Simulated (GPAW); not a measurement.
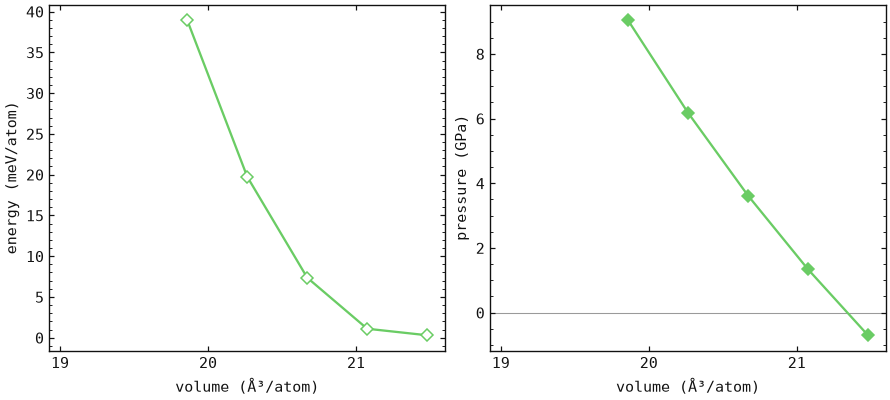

Plotted: energy and pressure against volume for PtSe₂, space group P-3m1 (No. 164).

Structure:
```cif
data_structure
_symmetry_space_group_name_H-M 'P 1'
_symmetry_Int_Tables_number 1
_cell_length_a 3.7240
_cell_length_b 3.7240
_cell_length_c 5.0620
_cell_angle_alpha 90.000
_cell_angle_beta 90.000
_cell_angle_gamma 120.000
_cell_volume 60.80
loop_
_atom_site_label
_atom_site_type_symbol
_atom_site_fract_x
_atom_site_fract_y
_atom_site_fract_z
_atom_site_occupancy
Pt1 Pt 0.00000 0.00000 0.00000 1
Se1 Se 0.66667 0.33333 0.75000 1
Se2 Se 0.33333 0.66667 0.25000 1
```

Method: PAW DFT in plane waves, on a grid or in atomic orbitals, no spin polarisation; energies at scaled volumes of the given cell, shape and fractions fixed, counted from the fit's minimum, third-order Birch-Murnaghan fit (GPAW 26.7.0). Level: PBE. Hubbard U: Pt d 5 eV.

- k mesh: 6×6×4
- occupations: Fermi–Dirac
- smearing width: 0.05 eV
- potentials: GPAW PAW data sets (gpaw data 1.2.1)
- wave cutoff: 600 eV
- program settings: basis pw

The points at volume 19.05 Å³/atom and 19.45 Å³/atom are left out of the plot. What values does the calculation give there?

```
volume (Å³/atom)  energy (meV/atom)  pressure (GPa)
           19.05                101           15.82
           19.45                 66           12.24
```

Caveats: spin-orbit coupling left out, heavy elements; shape and atomic fractions are frozen while scaling, which makes layered, chain and framework solids too stiff.

Time and hardware: the PBE+U equation of state behind this (3 atoms in its input) took 3.4 min of wall time on one thread of Arm Neoverse V1. The host was shared with other jobs, which can slow a run.
